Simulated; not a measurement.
# C₂H₈N₂: a spread of methods and bases, part 2 of 2

Gaussian basis; the settings change from run to run. Earlier steps stand in the parts before.

## Step 8: LC-wPBE/cc-pVDZ

Set apart from the defaults: multiplicity 3, a grid of angular degree 23.

Input file in.yaml:

```yaml
crystal:
  periodic: [false, false, false]
  atoms:
    - {symbol: C, position_ang: [-0.549735, 1.025710, -0.590509]}
    - {symbol: N, position_ang: [0.254597, -0.152939, -0.366133]}
    - {symbol: C, position_ang: [0.946528, -0.057802, 0.898416]}
    - {symbol: N, position_ang: [-0.660837, -1.274505, -0.262170]}
    - {symbol: H, position_ang: [-1.057785, 0.949131, -1.555724]}
    - {symbol: H, position_ang: [-1.310944, 1.169464, 0.194082]}
    - {symbol: H, position_ang: [0.102915, 1.899618, -0.623933]}
    - {symbol: H, position_ang: [1.612004, 0.806739, 0.874532]}
    - {symbol: H, position_ang: [1.560146, -0.949539, 1.052666]}
    - {symbol: H, position_ang: [0.252735, 0.039773, 1.749724]}
    - {symbol: H, position_ang: [-1.083585, -1.358860, -1.183967]}
    - {symbol: H, position_ang: [-0.066028, -2.096789, -0.186964]}
basis:
  gaussian: {orbitals: cc-pVDZ, final_grid: {core_spheres: 8, valence_spheres: 7, degree: 23}}
magnetization: {spin_polarized: true, initial_magnetization: 2}
hamiltonian: {xc: {name: LC-wPBE}}
output: {forces: true}
```

Command:

```bash
> dft run in.yaml --threads 4 --pin off --events-out ev --progress --plain --max-ram 10444MiB
```

Standard output:

```text
Functional definition: LC-wPBE
  name "LC-wPBE"
  cite "Vydrov & Scuseria, J. Chem. Phys. 125, 234109 (2006) doi:10.1063/1.2409292"
  cite "Heyd & Scuseria, J. Chem. Phys. 120, 7274 (2004) doi:10.1063/1.1668634"
  cite "Ernzerhof & Perdew, J. Chem. Phys. 109, 3313 (1998) doi:10.1063/1.476928"
  cite "Perdew, Burke & Ernzerhof, Phys. Rev. Lett. 77, 3865 (1996) doi:10.1103/PhysRevLett.77.3865"
  parent pbe
  parameter omega = 0.4/bohr
  exchange = pbe_x_sr(omega) + exact_x_lr(omega)
  correlation = pbe_c
1220 factors; their error is unknown
392 factors; integrals over basis functions are off by at most 1.7e-5 eV
mean field evaluation 1: about -5171.2103 eV, gradient 2.3e1 eV
mean field evaluation 2: about -5172.5784 eV, gradient 1.8e1 eV
mean field evaluation 4: about -5173.8913 eV, gradient 1.8e0 eV
mean field evaluation 8: about -5174.1530 eV, gradient 6.5e-1 eV
mean field evaluation 16: about -5174.2052 eV, gradient 4.6e-2 eV
mean field evaluation 32: about -5174.2053 eV, gradient 1.5e-5 eV
mean field -5174.20529073 eV, -190.1485372319 hartree, gradient 1.5e-5 eV, S^2 2.007117; 4 other end points of the search recorded, 0 dependent functions left out
the calculation of the forces begins
reference -5174.20529074 eV, -190.1485372322 hartree; 18, 16 occupied and 78, 80 virtual orbitals, 1220 factors
Total energy: -5174.20529074 eV, -190.1485372322 hartree
Atom 0 at    -0.549735     1.025710    -0.590509 Å, force    -0.169816     0.986097    -0.923911 eV/Å
Atom 1 at     0.254597    -0.152939    -0.366133 Å, force    -4.410590    -2.667404     2.497039 eV/Å
Atom 2 at     0.946528    -0.057802     0.898416 Å, force     1.268227    -0.056150     0.492481 eV/Å
Atom 3 at    -0.660837    -1.274505    -0.262170 Å, force     3.249698     4.355530    -0.068553 eV/Å
Atom 4 at    -1.057785     0.949131    -1.555724 Å, force    -0.109652    -0.233225    -0.144806 eV/Å
Atom 5 at    -1.310944     1.169464     0.194082 Å, force     0.231928    -0.172780    -0.026667 eV/Å
Atom 6 at     0.102915     1.899618    -0.623933 Å, force     0.366828     0.309281     0.114694 eV/Å
Atom 7 at     1.612004     0.806739     0.874532 Å, force     0.162823     0.452828    -0.087121 eV/Å
Atom 8 at     1.560146    -0.949539     1.052666 Å, force    -0.039191    -0.281068    -0.076909 eV/Å
Atom 9 at     0.252735     0.039773     1.749724 Å, force    -0.033321     0.018742    -0.288940 eV/Å
Atom 10 at    -1.083585    -1.358860    -1.183967 Å, force    -1.991297    -0.101580    -2.451281 eV/Å
Atom 11 at    -0.066028    -2.096789    -0.186964 Å, force     1.474364    -2.610270     0.963973 eV/Å
Dipole moment:     0.193068     0.755714     0.362736 e Å
```

Run time: 1.9 s. Hardware: 4 threads of Arm Neoverse V2, shared host.

Largest force 5.727 eV/Å, dipole 4.13 D, ⟨S²⟩ 2.007.

## Step 9: LC-wPBE/6-31++G**

Set apart from the defaults: atoms shaken by 0.03 Å.

Input file in.yaml:

```yaml
crystal:
  periodic: [false, false, false]
  atoms:
    - {symbol: C, position_ang: [-0.581337, 1.003189, -0.620477]}
    - {symbol: N, position_ang: [0.261516, -0.112128, -0.369121]}
    - {symbol: C, position_ang: [0.917370, -0.131041, 0.889405]}
    - {symbol: N, position_ang: [-0.641353, -1.263064, -0.274975]}
    - {symbol: H, position_ang: [-1.011544, 0.970389, -1.548215]}
    - {symbol: H, position_ang: [-1.354666, 1.117230, 0.204862]}
    - {symbol: H, position_ang: [0.093375, 1.956791, -0.601267]}
    - {symbol: H, position_ang: [1.576790, 0.813925, 0.877551]}
    - {symbol: H, position_ang: [1.538780, -1.038138, 1.065566]}
    - {symbol: H, position_ang: [0.327958, 0.061623, 1.802531]}
    - {symbol: H, position_ang: [-1.113703, -1.330342, -1.202269]}
    - {symbol: H, position_ang: [-0.065396, -2.162466, -0.194601]}
basis:
  gaussian: {orbitals: "6-31++G**"}
hamiltonian: {xc: {name: LC-wPBE}}
```

Launched as before.

Standard output:

```text
Functional definition: LC-wPBE
  name "LC-wPBE"
  cite "Vydrov & Scuseria, J. Chem. Phys. 125, 234109 (2006) doi:10.1063/1.2409292"
  cite "Heyd & Scuseria, J. Chem. Phys. 120, 7274 (2004) doi:10.1063/1.1668634"
  cite "Ernzerhof & Perdew, J. Chem. Phys. 109, 3313 (1998) doi:10.1063/1.476928"
  cite "Perdew, Burke & Ernzerhof, Phys. Rev. Lett. 77, 3865 (1996) doi:10.1103/PhysRevLett.77.3865"
  parent pbe
  parameter omega = 0.4/bohr
  exchange = pbe_x_sr(omega) + exact_x_lr(omega)
  correlation = pbe_c
1292 factors; their error is unknown
464 factors; integrals over basis functions are off by at most 1.5e-5 eV
mean field evaluation 1: about -5174.8600 eV, gradient 4.8e1 eV
mean field evaluation 2: about -5177.0266 eV, gradient 3.8e1 eV
mean field evaluation 4: about -5180.1381 eV, gradient 1.6e0 eV
mean field evaluation 8: about -5180.1480 eV, gradient 5.4e-2 eV
mean field evaluation 16: about -5180.0634 eV, gradient 1.1e-4 eV
mean field -5180.06343257 eV, -190.3638199739 hartree, gradient 2.1e-5 eV, S^2 0.000000; 0 other end points of the search recorded, 0 dependent functions left out
reference -5180.06343259 eV, -190.3638199744 hartree; 17, 17 occupied and 107, 107 virtual orbitals, 1292 factors
Total energy: -5180.06343259 eV, -190.3638199744 hartree
```

Run time: 0.95 s. Hardware: 4 threads of Arm Neoverse V2, shared host.

## Step 10: B2GP-PLYP/def2-TZVP

This run has a point charge of 2.00 e beside it.

Input file in.yaml:

```yaml
crystal:
  periodic: [false, false, false]
  atoms:
    - {symbol: C, position_ang: [-0.549735, 1.025710, -0.590509]}
    - {symbol: N, position_ang: [0.254597, -0.152939, -0.366133]}
    - {symbol: C, position_ang: [0.946528, -0.057802, 0.898416]}
    - {symbol: N, position_ang: [-0.660837, -1.274505, -0.262170]}
    - {symbol: H, position_ang: [-1.057785, 0.949131, -1.555724]}
    - {symbol: H, position_ang: [-1.310944, 1.169464, 0.194082]}
    - {symbol: H, position_ang: [0.102915, 1.899618, -0.623933]}
    - {symbol: H, position_ang: [1.612004, 0.806739, 0.874532]}
    - {symbol: H, position_ang: [1.560146, -0.949539, 1.052666]}
    - {symbol: H, position_ang: [0.252735, 0.039773, 1.749724]}
    - {symbol: H, position_ang: [-1.083585, -1.358860, -1.183967]}
    - {symbol: H, position_ang: [-0.066028, -2.096789, -0.186964]}
basis:
  gaussian: {orbitals: def2-TZVP, point_charges: [{charge: 2.00, position_ang: [6.081, 0.780, -0.449]}]}
hamiltonian: {xc: {name: B2GP-PLYP}}
```

Same command.

Standard output:

```text
Functional definition: B2GP-PLYP
  name "B2GP-PLYP"
  cite "Karton, Tarnopolsky, Lamère, Schatz & Martin, J. Phys. Chem. A 112, 12868 (2008) doi:10.1021/jp801805p"
  cite "Becke, Phys. Rev. A 38, 3098 (1988) doi:10.1103/PhysRevA.38.3098"
  cite "Lee, Yang & Parr, Phys. Rev. B 37, 785 (1988) doi:10.1103/PhysRevB.37.785"
  parameter a = 0.65
  parameter c = 0.36
  exchange = (1 - a)*b88_x + a*exact_x
  correlation = (1 - c)*lyp_c + c*(mp2_os + mp2_ss)
1197 factors; integrals over basis functions are off by at most 1.2e-3 eV
mean field evaluation 1: about -5166.4316 eV, gradient 4.4e1 eV
mean field evaluation 2: about -5166.5650 eV, gradient 4.4e1 eV
mean field evaluation 4: about -5170.9346 eV, gradient 4.1e0 eV
mean field evaluation 8: about -5170.9732 eV, gradient 3.6e-1 eV
mean field evaluation 16: about -5170.9735 eV, gradient 2.2e-4 eV
mean field -5170.97353645 eV, -190.0297724528 hartree, gradient 7.6e-6 eV, S^2 0.000000; 0 other end points of the search recorded, 0 dependent functions left out
4 core orbitals not correlated: weight in the atoms' cores, before any rotation towards them, 1.000 or more for the frozen orbitals, at most 0.000 for the correlated occupied ones
reference -5170.97365778 eV, -190.0297769115 hartree; 13, 13 occupied and 155, 155 virtual orbitals, 1197 factors
second order -23.90221789 eV of doubles, -0.00000000 eV of singles
Total energy: -5179.57845622 eV, -190.3459974217 hartree
```

Run time: 2 s. Hardware: 4 threads of Arm Neoverse V2, shared host.

## Step 11: All runs side by side

| level | charge | multiplicity | geometry | functions | energy (eV) | time |
| --- | --- | --- | --- | --- | --- | --- |
| SVWN5/ANO-RCC-VTZP | 0 | 1 | relaxed | 232 | -5142.822 | 2.9 s |
| B97M-V/6-31++G** | 0 | 1 | relaxed | 124 | -5183.133 | 4.1 s |
| B97/def2-mTZVP | 0 | 1 | relaxed | 100 | -5182.887 | 2 s |
| BCCD(T)/aug-cc-pVDZ | 0 | 1 | shaken | 164 | -5158.606 | 24 s |
| LC-wPBE/pcseg-2 | 0 | 1 | scaled | 232 | -5181.622 | 1.6 s |
| wB97M-V/def2-mTZVP | 0 | 1 | scaled | 100 | -5178.999 | 19 s |
| LC-wPBE/cc-pVDZ | 0 | 3 | relaxed | 96 | -5174.205 | 1.9 s |
| LC-wPBE/6-31++G** | 0 | 1 | shaken | 124 | -5180.063 | 0.95 s |
| B2GP-PLYP/def2-TZVP | 0 | 1 | relaxed, point charge | 172 | -5179.578 | 2 s |

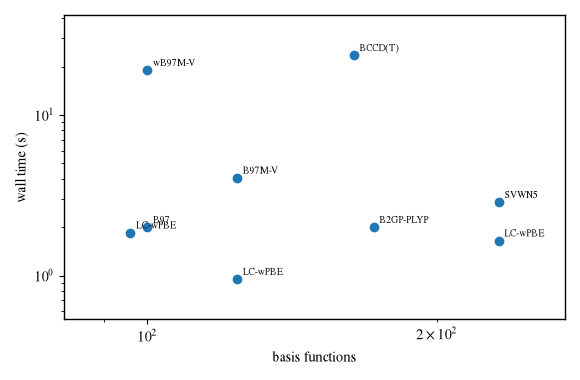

Wall time against the number of basis functions (shared host).

## Step 12: Outcome

This closing draws on all 2 parts.

| quantity | value |
| --- | --- |
| runs | 9 |
| quickest | LC-wPBE/6-31++G**, 0.95 s |
| slowest | BCCD(T)/aug-cc-pVDZ, 24 s |
| spread of total energies, same state and geometry | 40.3 eV |
| dipole, same state and geometry | 0.64 to 0.72 D |

What this shows: BCCD(T)/aug-cc-pVDZ took 25 times as long as LC-wPBE/6-31++G**. The jobs differ in tasks and options as well as level. The totals spread over 40 eV; they can't be compared across methods or bases. At the PBE0-D4/def2-TZVP geometry and in the same state, runs without warnings or point charges leave forces up to 0.67 eV/Å (SVWN5/ANO-RCC-VTZP), against 2.0 eV/Å where the atoms were moved. At that geometry and state the dipole changes by 13 % between the lowest and highest value.
